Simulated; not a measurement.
# Atoms in K₃TaF₈

K₃TaF₈ in the hexagonal space group P6₃mc; a = 8.250 Å and c = 6.274 Å. Cell and atoms were relaxed with PBEsol.

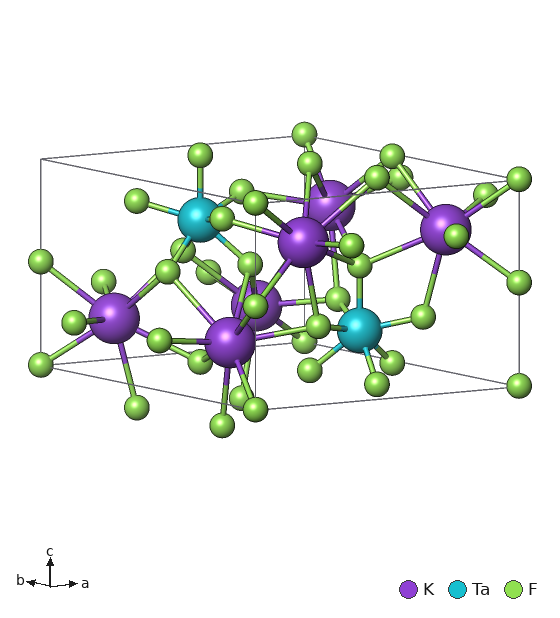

The frame is the conventional cell. Atoms beyond the cell are drawn where they complete the neighbours of those inside.

Each K has eight F neighbours, 2.64–2.88 Å away. Around each Ta lie seven F, 1.96–1.97 Å away. Taken together, the bonds run through the whole crystal in three dimensions.

The conventional cell holds 2 formula units in 369.8 Å³, which makes a density of 4.04 g/cm³. Whether K₃TaF₈ takes this structure at room conditions isn't tested here.

Cost of the run (cell relaxation, PBEsol, K3TaF8, 24 atoms, k-mesh 4×4×5, cutoff 420 eV): 83 s of wall time on 4 threads of Intel Xeon Platinum 8259CL at 2.50GHz (Skylake/Cascade Lake), shared host.
